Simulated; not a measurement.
# ZrH₂ (quintet): wB97M-V, B2PLYP, RPA-PBE over a scan of the scale of all distances, def2-SVP

Aim: run ZrH₂ (quintet) with these functionals over a scan of the scale of all distances, and hold them against the top wave-function level at the same points.

Computed with an electronic-structure code, Gaussian basis. Level: def2-SVP, all electrons in the functionals, frozen cores in the correlation of double hybrids and RPA.

To be run: wB97M-V, B2PLYP, RPA-PBE, at 0.875; 1.000; 1.122; 1.319; 1.497; 1.749; 1.977; 2.413.

18 further runs of the same task are left out: 2 for a known fault of the program, 12 that didn't finish, 4 set aside as unsound or not needed.

## (1) The geometry

The geometry derives from a PBE0/def2-TZVP stationary point (not a proven minimum). All distances are scaled together. No spin-orbit coupling is included. Elements past krypton take def2 core potentials.

3 atoms, charge 0, spin multiplicity 5.

Atoms are counted from 1 here; the program's logs count them from 0.

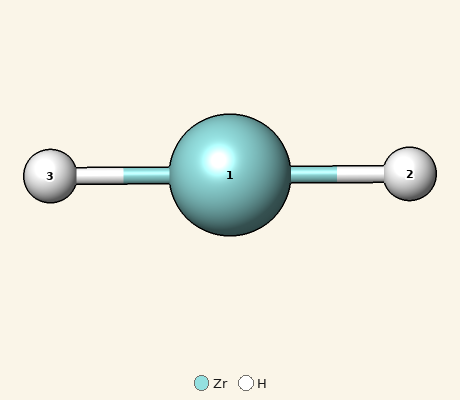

The geometry (zirconium light teal, hydrogen white); atoms are numbered from 1 in the order of the file.

Geometry (Å):

```xyz
3

Zr    0.00000    0.00000    0.00000
H     0.00000    0.00000   -1.96880
H     0.00000    0.00000    1.96880
```

No dispersion term is added; wB97M-V holds VV10 nonlocal correlation.

The geometry shown and the zero of energy belong to the point 1.000. The yardstick, FCI, and other wave-function levels (R restricted, U unrestricted, valence and pair active spaces) come from earlier runs.

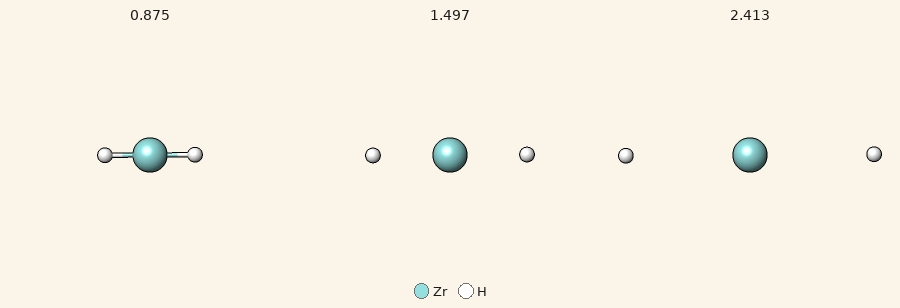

Three points of the scan; sticks are drawn by distance.

## (2) wB97M-V, 0.875

File in.yaml:

```yaml
crystal:
  periodic: [false, false, false]
  atoms:
    - {symbol: Zr, position_ang: [0.000000, 0.000000, 0.000000]}
    - {symbol: H, position_ang: [0.000000, 0.000000, -1.722700]}
    - {symbol: H, position_ang: [0.000000, 0.000000, 1.722700]}
basis:
  gaussian: {orbitals: def2-SVP}
magnetization: {spin_polarized: true, initial_magnetization: 4}
hamiltonian: {xc: {name: wB97M-V}}
output: {forces: true, orbitals: {seedname: orbitals}}
```

Launch:

```sh
$ dft run in.yaml --threads 1 --pin off --events-out ev --progress --plain --max-ram 2393MiB
```

Output (excerpt; [...] marks lines left out):

```text
Functional definition: wB97M-V
  name "wB97M-V"
  cite "Mardirossian & Head-Gordon, J. Chem. Phys. 144, 214110 (2016) doi:10.1063/1.4952647"
  cite "Becke, J. Chem. Phys. 107, 8554 (1997) doi:10.1063/1.475007"
  cite "Vydrov & Van Voorhis, J. Chem. Phys. 133, 244103 (2010) doi:10.1063/1.3521275"
  # Of w^i u^j: cxij and so on, Table III.
[...]
  gx(w, u) = 1 - cx + cx01*u + cx10*w
  gss(w, u) = css00 + css04*u^4 + css10*w + css20*w^2 + css43*w^4*u^3
  gos(w, u) = cos00 + cos10*w + (cos20 + cos21*u)*w^2 + (cos60 + cos61*u)*w^6
[...]
      + integral(e_c_pw_mod_opposite_spin*gos(b97_w_opposite, b97_u_opposite)) + vv10(b, c)
440 factors; integrals over basis functions are off by at most 6.9e-4 eV
128 factors; integrals over basis functions are off by at most 7.0e-5 eV
[...]
mean field -1302.57917192 eV, -47.8689016483 hartree, gradient 7.8e-7 eV, S^2 6.006432; 7 other end points of the search recorded, 0 dependent functions left out
[...]
reference -1302.57921989 eV, -47.8689034111 hartree; 9, 5 occupied and 32, 36 virtual orbitals, 440 factors
Total energy: -1302.57921989 eV, -47.8689034111 hartree
Atom 0 at     0.000000     0.000000     0.000000 Å, force    -0.000000     0.000000    -0.000000 eV/Å
Atom 1 at     0.000000     0.000000    -1.722700 Å, force     0.000000    -0.000000    -2.227528 eV/Å
Atom 2 at     0.000000     0.000000     1.722700 Å, force    -0.000000     0.000000     2.227528 eV/Å
Dipole moment:     0.000000    -0.000000    -0.000000 e Å
```

Wall time 33 s (1 thread of Arm Neoverse V1, shared host).

From the report: ⟨S²⟩ of the determinant 6.006 (pure quintet: 6.00).

## (3) wB97M-V, 1.000

Changes to in.yaml since step 2:

```diff
@@ -4,4 +4,4 @@
     - {symbol: Zr, position_ang: [0.000000, 0.000000, 0.000000]}
-    - {symbol: H, position_ang: [0.000000, 0.000000, -1.722700]}
-    - {symbol: H, position_ang: [0.000000, 0.000000, 1.722700]}
+    - {symbol: H, position_ang: [0.000000, 0.000000, -1.968800]}
+    - {symbol: H, position_ang: [0.000000, 0.000000, 1.968800]}
 basis:
```

The command is unchanged.

Output:

```text
Functional definition: wB97M-V
  name "wB97M-V"
  cite "Mardirossian & Head-Gordon, J. Chem. Phys. 144, 214110 (2016) doi:10.1063/1.4952647"
  cite "Becke, J. Chem. Phys. 107, 8554 (1997) doi:10.1063/1.475007"
  cite "Vydrov & Van Voorhis, J. Chem. Phys. 133, 244103 (2010) doi:10.1063/1.3521275"
  # Of w^i u^j: cxij and so on, Table III.
  parameter omega = 0.3/bohr
  parameter cx = 0.15
  parameter cx01 = 1.007
  parameter cx10 = 0.259
  parameter css00 = 0.443
  parameter css04 = -1.437
  parameter css10 = -4.535
  parameter css20 = -3.390
  parameter css43 = 4.278
  parameter cos00 = 1.000
  parameter cos10 = 1.358
  parameter cos20 = 2.924
  parameter cos21 = -8.812
  parameter cos60 = -1.390
  parameter cos61 = 9.142
  parameter b = 6.0
  parameter c = 0.01
  gx(w, u) = 1 - cx + cx01*u + cx10*w
  gss(w, u) = css00 + css04*u^4 + css10*w + css20*w^2 + css43*w^4*u^3
  gos(w, u) = cos00 + cos10*w + (cos20 + cos21*u)*w^2 + (cos60 + cos61*u)*w^6
  exchange = spin_sum(e_x_unif_sr(omega)*gx(b97_w, b97_u_x)) + cx*exact_x_sr(omega) + exact_x_lr(omega)
  correlation = spin_sum(e_c_pw_mod_same_spin*gss(b97_w, b97_u_same))
      + integral(e_c_pw_mod_opposite_spin*gos(b97_w_opposite, b97_u_opposite)) + vv10(b, c)
436 factors; integrals over basis functions are off by at most 1.5e-3 eV
128 factors; integrals over basis functions are off by at most 7.1e-5 eV
mean field evaluation 1: about -1302.4648 eV, gradient 6.7e0 eV
mean field evaluation 2: about -1302.7187 eV, gradient 1.8e0 eV
mean field evaluation 4: about -1302.7528 eV, gradient 1.5e-1 eV
mean field evaluation 8: about -1302.7544 eV, gradient 1.5e-2 eV
mean field evaluation 16: about -1302.7544 eV, gradient 3.5e-5 eV
mean field evaluation 32: about -1303.0548 eV, gradient 4.8e-6 eV
mean field -1303.05479847 eV, -47.8863806015 hartree, gradient 4.0e-6 eV, S^2 6.012551; 6 other end points of the search recorded, 0 dependent functions left out
the calculation of the forces begins
reference -1303.05485003 eV, -47.8863824963 hartree; 9, 5 occupied and 32, 36 virtual orbitals, 436 factors
Total energy: -1303.05485003 eV, -47.8863824963 hartree
Atom 0 at     0.000000     0.000000     0.000000 Å, force    -0.000000     0.000000     0.000000 eV/Å
Atom 1 at     0.000000     0.000000    -1.968800 Å, force    -0.000000    -0.000001    -0.015305 eV/Å
Atom 2 at     0.000000     0.000000     1.968800 Å, force     0.000000     0.000001     0.015305 eV/Å
Dipole moment:    -0.000000    -0.000000    -0.000000 e Å
```

Wall time 25 s (1 thread of Arm Neoverse V1, shared host).

From the report: ⟨S²⟩ of the determinant 6.013 (pure quintet: 6.00).

## (4) wB97M-V, 1.122

Changes to in.yaml since step 3:

```diff
@@ -4,4 +4,4 @@
     - {symbol: Zr, position_ang: [0.000000, 0.000000, 0.000000]}
-    - {symbol: H, position_ang: [0.000000, 0.000000, -1.968800]}
-    - {symbol: H, position_ang: [0.000000, 0.000000, 1.968800]}
+    - {symbol: H, position_ang: [0.000000, 0.000000, -2.208994]}
+    - {symbol: H, position_ang: [0.000000, 0.000000, 2.208994]}
 basis:
```

The command is unchanged.

Output:

```text
Functional definition: wB97M-V
  name "wB97M-V"
  cite "Mardirossian & Head-Gordon, J. Chem. Phys. 144, 214110 (2016) doi:10.1063/1.4952647"
  cite "Becke, J. Chem. Phys. 107, 8554 (1997) doi:10.1063/1.475007"
  cite "Vydrov & Van Voorhis, J. Chem. Phys. 133, 244103 (2010) doi:10.1063/1.3521275"
  # Of w^i u^j: cxij and so on, Table III.
  parameter omega = 0.3/bohr
  parameter cx = 0.15
  parameter cx01 = 1.007
  parameter cx10 = 0.259
  parameter css00 = 0.443
  parameter css04 = -1.437
  parameter css10 = -4.535
  parameter css20 = -3.390
  parameter css43 = 4.278
  parameter cos00 = 1.000
  parameter cos10 = 1.358
  parameter cos20 = 2.924
  parameter cos21 = -8.812
  parameter cos60 = -1.390
  parameter cos61 = 9.142
  parameter b = 6.0
  parameter c = 0.01
  gx(w, u) = 1 - cx + cx01*u + cx10*w
  gss(w, u) = css00 + css04*u^4 + css10*w + css20*w^2 + css43*w^4*u^3
  gos(w, u) = cos00 + cos10*w + (cos20 + cos21*u)*w^2 + (cos60 + cos61*u)*w^6
  exchange = spin_sum(e_x_unif_sr(omega)*gx(b97_w, b97_u_x)) + cx*exact_x_sr(omega) + exact_x_lr(omega)
  correlation = spin_sum(e_c_pw_mod_same_spin*gss(b97_w, b97_u_same))
      + integral(e_c_pw_mod_opposite_spin*gos(b97_w_opposite, b97_u_opposite)) + vv10(b, c)
432 factors; integrals over basis functions are off by at most 1.6e-3 eV
128 factors; integrals over basis functions are off by at most 7.2e-5 eV
mean field evaluation 1: about -1302.1723 eV, gradient 5.6e0 eV
mean field evaluation 2: about -1302.3998 eV, gradient 1.4e0 eV
mean field evaluation 4: about -1302.4404 eV, gradient 2.3e-1 eV
mean field evaluation 8: about -1302.4436 eV, gradient 2.1e-2 eV
mean field evaluation 16: about -1302.4436 eV, gradient 6.9e-5 eV
mean field evaluation 32: about -1302.8182 eV, gradient 5.2e-2 eV
mean field evaluation 64: about -1302.4913 eV, gradient 4.3e-1 eV
mean field -1302.81828115 eV, -47.8776887502 hartree, gradient 1.3e-6 eV, S^2 6.023433; 11 other end points of the search recorded, 0 dependent functions left out
the calculation of the forces begins
reference -1302.81833542 eV, -47.8776907448 hartree; 9, 5 occupied and 32, 36 virtual orbitals, 432 factors
Total energy: -1302.81833542 eV, -47.8776907448 hartree
Atom 0 at     0.000000     0.000000     0.000000 Å, force    -0.000000     0.000000     0.000000 eV/Å
Atom 1 at     0.000000     0.000000    -2.208994 Å, force     0.000000     0.000000     0.859163 eV/Å
Atom 2 at     0.000000     0.000000     2.208994 Å, force    -0.000000    -0.000000    -0.859163 eV/Å
Dipole moment:     0.000000     0.000000     0.000000 e Å
```

It took 43 s on 1 thread of Arm Neoverse V1, shared host.

From the report: ⟨S²⟩ of the determinant 6.023 (pure quintet: 6.00).

From 1.000: +5.5 kcal/mol.

## (5) wB97M-V, 1.319

Changes to in.yaml since step 4:

```diff
@@ -4,4 +4,4 @@
     - {symbol: Zr, position_ang: [0.000000, 0.000000, 0.000000]}
-    - {symbol: H, position_ang: [0.000000, 0.000000, -2.208994]}
-    - {symbol: H, position_ang: [0.000000, 0.000000, 2.208994]}
+    - {symbol: H, position_ang: [0.000000, 0.000000, -2.596847]}
+    - {symbol: H, position_ang: [0.000000, 0.000000, 2.596847]}
 basis:
```

Same command.

Output:

```text
Functional definition: wB97M-V
  name "wB97M-V"
  cite "Mardirossian & Head-Gordon, J. Chem. Phys. 144, 214110 (2016) doi:10.1063/1.4952647"
  cite "Becke, J. Chem. Phys. 107, 8554 (1997) doi:10.1063/1.475007"
  cite "Vydrov & Van Voorhis, J. Chem. Phys. 133, 244103 (2010) doi:10.1063/1.3521275"
  # Of w^i u^j: cxij and so on, Table III.
  parameter omega = 0.3/bohr
  parameter cx = 0.15
  parameter cx01 = 1.007
  parameter cx10 = 0.259
  parameter css00 = 0.443
  parameter css04 = -1.437
  parameter css10 = -4.535
  parameter css20 = -3.390
  parameter css43 = 4.278
  parameter cos00 = 1.000
  parameter cos10 = 1.358
  parameter cos20 = 2.924
  parameter cos21 = -8.812
  parameter cos60 = -1.390
  parameter cos61 = 9.142
  parameter b = 6.0
  parameter c = 0.01
  gx(w, u) = 1 - cx + cx01*u + cx10*w
  gss(w, u) = css00 + css04*u^4 + css10*w + css20*w^2 + css43*w^4*u^3
  gos(w, u) = cos00 + cos10*w + (cos20 + cos21*u)*w^2 + (cos60 + cos61*u)*w^6
  exchange = spin_sum(e_x_unif_sr(omega)*gx(b97_w, b97_u_x)) + cx*exact_x_sr(omega) + exact_x_lr(omega)
  correlation = spin_sum(e_c_pw_mod_same_spin*gss(b97_w, b97_u_same))
      + integral(e_c_pw_mod_opposite_spin*gos(b97_w_opposite, b97_u_opposite)) + vv10(b, c)
432 factors; integrals over basis functions are off by at most 6.4e-4 eV
128 factors; integrals over basis functions are off by at most 7.3e-5 eV
mean field evaluation 1: about -1301.2682 eV, gradient 4.5e0 eV
mean field evaluation 2: about -1301.5093 eV, gradient 1.2e0 eV
mean field evaluation 4: about -1301.5834 eV, gradient 2.9e-1 eV
mean field evaluation 8: about -1301.5879 eV, gradient 4.5e-2 eV
mean field evaluation 16: about -1301.5880 eV, gradient 7.4e-5 eV
mean field evaluation 32: about -1301.9866 eV, gradient 6.5e-2 eV
mean field evaluation 64: about -1301.5891 eV, gradient 1.9e-3 eV
mean field evaluation 96: about -1301.4944 eV, gradient 3.6e0 eV
mean field -1301.98476948 eV, -47.8470577613 hartree, gradient 1.5e-6 eV, S^2 6.059611; 10 other end points of the search recorded, 0 dependent functions left out
the calculation of the forces begins
reference -1301.98482596 eV, -47.8470598369 hartree; 9, 5 occupied and 32, 36 virtual orbitals, 432 factors
Total energy: -1301.98482596 eV, -47.8470598369 hartree
Atom 0 at     0.000000     0.000000     0.000000 Å, force    -0.000000    -0.000000     0.000000 eV/Å
Atom 1 at     0.000000     0.000000    -2.596847 Å, force     0.000000     0.000000     1.147371 eV/Å
Atom 2 at     0.000000     0.000000     2.596847 Å, force    -0.000000    -0.000000    -1.147371 eV/Å
Dipole moment:    -0.000000    -0.000000    -0.000000 e Å
```

Wall time 43 s (1 thread of Arm Neoverse V1, shared host).

From the report: ⟨S²⟩ of the determinant 6.060 (pure quintet: 6.00).

From 1.000: +24.7 kcal/mol.

## (6) wB97M-V, 1.497

File in.yaml:

```yaml
crystal:
  periodic: [false, false, false]
  atoms:
    - {symbol: Zr, position_ang: [0.000000, 0.000000, 0.000000]}
    - {symbol: H, position_ang: [0.000000, 0.000000, -2.947294]}
    - {symbol: H, position_ang: [0.000000, 0.000000, 2.947294]}
basis:
  gaussian: {orbitals: def2-SVP}
magnetization: {spin_polarized: true, initial_magnetization: 4}
hamiltonian: {xc: {name: wB97M-V}}
output: {orbitals: {seedname: orbitals}}
```

Same command.

Output:

```text
Functional definition: wB97M-V
  name "wB97M-V"
  cite "Mardirossian & Head-Gordon, J. Chem. Phys. 144, 214110 (2016) doi:10.1063/1.4952647"
  cite "Becke, J. Chem. Phys. 107, 8554 (1997) doi:10.1063/1.475007"
  cite "Vydrov & Van Voorhis, J. Chem. Phys. 133, 244103 (2010) doi:10.1063/1.3521275"
  # Of w^i u^j: cxij and so on, Table III.
  parameter omega = 0.3/bohr
  parameter cx = 0.15
  parameter cx01 = 1.007
  parameter cx10 = 0.259
  parameter css00 = 0.443
  parameter css04 = -1.437
  parameter css10 = -4.535
  parameter css20 = -3.390
  parameter css43 = 4.278
  parameter cos00 = 1.000
  parameter cos10 = 1.358
  parameter cos20 = 2.924
  parameter cos21 = -8.812
  parameter cos60 = -1.390
  parameter cos61 = 9.142
  parameter b = 6.0
  parameter c = 0.01
  gx(w, u) = 1 - cx + cx01*u + cx10*w
  gss(w, u) = css00 + css04*u^4 + css10*w + css20*w^2 + css43*w^4*u^3
  gos(w, u) = cos00 + cos10*w + (cos20 + cos21*u)*w^2 + (cos60 + cos61*u)*w^6
  exchange = spin_sum(e_x_unif_sr(omega)*gx(b97_w, b97_u_x)) + cx*exact_x_sr(omega) + exact_x_lr(omega)
  correlation = spin_sum(e_c_pw_mod_same_spin*gss(b97_w, b97_u_same))
      + integral(e_c_pw_mod_opposite_spin*gos(b97_w_opposite, b97_u_opposite)) + vv10(b, c)
423 factors; their error is unknown
128 factors; integrals over basis functions are off by at most 7.3e-5 eV
mean field evaluation 1: about -1300.5435 eV, gradient 4.3e0 eV
mean field evaluation 2: about -1300.8138 eV, gradient 1.4e0 eV
mean field evaluation 4: about -1300.8965 eV, gradient 4.3e-1 eV
mean field evaluation 8: about -1300.9211 eV, gradient 9.5e-2 eV
mean field evaluation 16: about -1300.9223 eV, gradient 3.4e-4 eV
mean field evaluation 32: about -1301.2393 eV, gradient 2.4e-5 eV
mean field evaluation 64: about -1301.2364 eV, gradient 5.5e-1 eV
mean field -1301.23932465 eV, -47.8196631693 hartree, gradient 5.3e-6 eV, S^2 6.121298; 8 other end points of the search recorded, 0 dependent functions left out
reference -1301.23938207 eV, -47.8196652795 hartree; 9, 5 occupied and 32, 36 virtual orbitals, 423 factors
Total energy: -1301.23938207 eV, -47.8196652795 hartree
```

Wall time 38 s (1 thread of Arm Neoverse V1, shared host).

From the report: ⟨S²⟩ of the determinant 6.121 (pure quintet: 6.00).

From 1.000: +41.9 kcal/mol.

## (7) wB97M-V, 1.749

File in.yaml:

```yaml
crystal:
  periodic: [false, false, false]
  atoms:
    - {symbol: Zr, position_ang: [0.000000, 0.000000, 0.000000]}
    - {symbol: H, position_ang: [0.000000, 0.000000, -3.443431]}
    - {symbol: H, position_ang: [0.000000, 0.000000, 3.443431]}
basis:
  gaussian: {orbitals: def2-SVP}
magnetization: {spin_polarized: true, initial_magnetization: 4}
hamiltonian: {xc: {name: wB97M-V}}
output: {forces: true, orbitals: {seedname: orbitals}}
```

Same command.

Output:

```text
Functional definition: wB97M-V
  name "wB97M-V"
  cite "Mardirossian & Head-Gordon, J. Chem. Phys. 144, 214110 (2016) doi:10.1063/1.4952647"
  cite "Becke, J. Chem. Phys. 107, 8554 (1997) doi:10.1063/1.475007"
  cite "Vydrov & Van Voorhis, J. Chem. Phys. 133, 244103 (2010) doi:10.1063/1.3521275"
  # Of w^i u^j: cxij and so on, Table III.
  parameter omega = 0.3/bohr
  parameter cx = 0.15
  parameter cx01 = 1.007
  parameter cx10 = 0.259
  parameter css00 = 0.443
  parameter css04 = -1.437
  parameter css10 = -4.535
  parameter css20 = -3.390
  parameter css43 = 4.278
  parameter cos00 = 1.000
  parameter cos10 = 1.358
  parameter cos20 = 2.924
  parameter cos21 = -8.812
  parameter cos60 = -1.390
  parameter cos61 = 9.142
  parameter b = 6.0
  parameter c = 0.01
  gx(w, u) = 1 - cx + cx01*u + cx10*w
  gss(w, u) = css00 + css04*u^4 + css10*w + css20*w^2 + css43*w^4*u^3
  gos(w, u) = cos00 + cos10*w + (cos20 + cos21*u)*w^2 + (cos60 + cos61*u)*w^6
  exchange = spin_sum(e_x_unif_sr(omega)*gx(b97_w, b97_u_x)) + cx*exact_x_sr(omega) + exact_x_lr(omega)
  correlation = spin_sum(e_c_pw_mod_same_spin*gss(b97_w, b97_u_same))
      + integral(e_c_pw_mod_opposite_spin*gos(b97_w_opposite, b97_u_opposite)) + vv10(b, c)
432 factors; integrals over basis functions are off by at most 4.3e-4 eV
128 factors; integrals over basis functions are off by at most 7.2e-5 eV
mean field evaluation 1: about -1299.9509 eV, gradient 4.5e0 eV
mean field evaluation 2: about -1300.3251 eV, gradient 1.7e0 eV
mean field evaluation 4: about -1300.4380 eV, gradient 5.3e-1 eV
mean field evaluation 8: about -1300.4585 eV, gradient 6.7e-2 eV
mean field evaluation 16: about -1300.4587 eV, gradient 3.5e-3 eV
mean field evaluation 32: about -1300.6052 eV, gradient 6.4e-5 eV
mean field evaluation 64: about -1300.6018 eV, gradient 4.9e-1 eV
mean field -1300.60518861 eV, -47.7963590996 hartree, gradient 1.3e-7 eV, S^2 6.122536; 7 other end points of the search recorded, 0 dependent functions left out
the calculation of the forces begins
reference -1300.60524544 eV, -47.7963611879 hartree; 9, 5 occupied and 32, 36 virtual orbitals, 432 factors
Total energy: -1300.60524544 eV, -47.7963611879 hartree
Atom 0 at     0.000000     0.000000     0.000000 Å, force     0.000000    -0.000000    -0.000000 eV/Å
Atom 1 at     0.000000     0.000000    -3.443431 Å, force     0.000000     0.000000     0.333426 eV/Å
Atom 2 at     0.000000     0.000000     3.443431 Å, force    -0.000000    -0.000000    -0.333426 eV/Å
Dipole moment:     0.000000    -0.000000     0.000000 e Å
```

Run time: 70 s. Hardware: 1 thread of Arm Neoverse V1, shared host.

From the report: ⟨S²⟩ of the determinant 6.123 (pure quintet: 6.00).

From 1.000: +56.5 kcal/mol.

## (8) wB97M-V, 1.977

Changes to in.yaml since step 7:

```diff
@@ -4,4 +4,4 @@
     - {symbol: Zr, position_ang: [0.000000, 0.000000, 0.000000]}
-    - {symbol: H, position_ang: [0.000000, 0.000000, -3.443431]}
-    - {symbol: H, position_ang: [0.000000, 0.000000, 3.443431]}
+    - {symbol: H, position_ang: [0.000000, 0.000000, -3.892318]}
+    - {symbol: H, position_ang: [0.000000, 0.000000, 3.892318]}
 basis:
```

The command is unchanged.

Output:

```text
Functional definition: wB97M-V
  name "wB97M-V"
  cite "Mardirossian & Head-Gordon, J. Chem. Phys. 144, 214110 (2016) doi:10.1063/1.4952647"
  cite "Becke, J. Chem. Phys. 107, 8554 (1997) doi:10.1063/1.475007"
  cite "Vydrov & Van Voorhis, J. Chem. Phys. 133, 244103 (2010) doi:10.1063/1.3521275"
  # Of w^i u^j: cxij and so on, Table III.
  parameter omega = 0.3/bohr
  parameter cx = 0.15
  parameter cx01 = 1.007
  parameter cx10 = 0.259
  parameter css00 = 0.443
  parameter css04 = -1.437
  parameter css10 = -4.535
  parameter css20 = -3.390
  parameter css43 = 4.278
  parameter cos00 = 1.000
  parameter cos10 = 1.358
  parameter cos20 = 2.924
  parameter cos21 = -8.812
  parameter cos60 = -1.390
  parameter cos61 = 9.142
  parameter b = 6.0
  parameter c = 0.01
  gx(w, u) = 1 - cx + cx01*u + cx10*w
  gss(w, u) = css00 + css04*u^4 + css10*w + css20*w^2 + css43*w^4*u^3
  gos(w, u) = cos00 + cos10*w + (cos20 + cos21*u)*w^2 + (cos60 + cos61*u)*w^6
  exchange = spin_sum(e_x_unif_sr(omega)*gx(b97_w, b97_u_x)) + cx*exact_x_sr(omega) + exact_x_lr(omega)
  correlation = spin_sum(e_c_pw_mod_same_spin*gss(b97_w, b97_u_same))
      + integral(e_c_pw_mod_opposite_spin*gos(b97_w_opposite, b97_u_opposite)) + vv10(b, c)
432 factors; integrals over basis functions are off by at most 6.1e-4 eV
128 factors; integrals over basis functions are off by at most 7.2e-5 eV
mean field evaluation 1: about -1299.7935 eV, gradient 4.3e0 eV
mean field evaluation 2: about -1300.2137 eV, gradient 1.8e0 eV
mean field evaluation 4: about -1300.3702 eV, gradient 6.2e-1 eV
mean field evaluation 8: about -1300.4083 eV, gradient 2.5e-1 eV
mean field evaluation 16: about -1300.4357 eV, gradient 8.2e-2 eV
mean field evaluation 32: about -1300.4363 eV, gradient 3.4e-5 eV
mean field evaluation 64: about -1300.4361 eV, gradient 5.3e-2 eV
mean field evaluation 96: about -1300.4126 eV, gradient 5.5e-1 eV
mean field -1300.44606010 eV, -47.7905112346 hartree, gradient 8.1e-9 eV, S^2 6.025226; 8 other end points of the search recorded, 0 dependent functions left out
the calculation of the forces begins
reference -1300.44611484 eV, -47.7905132464 hartree; 9, 5 occupied and 32, 36 virtual orbitals, 432 factors
Total energy: -1300.44611484 eV, -47.7905132464 hartree
Atom 0 at     0.000000     0.000000     0.000000 Å, force     0.000000    -0.000000    -0.000000 eV/Å
Atom 1 at     0.000000     0.000000    -3.892318 Å, force    -0.000000     0.000000     0.080584 eV/Å
Atom 2 at     0.000000     0.000000     3.892318 Å, force     0.000000     0.000000    -0.080584 eV/Å
Dipole moment:     0.000000     0.000000    -0.000000 e Å
```

It took 1.8 min on 1 thread of Arm Neoverse V1, shared host.

From the report: ⟨S²⟩ of the determinant 6.025 (pure quintet: 6.00).

From 1.000: +60.2 kcal/mol.

(Continued in part 2 of 3.)
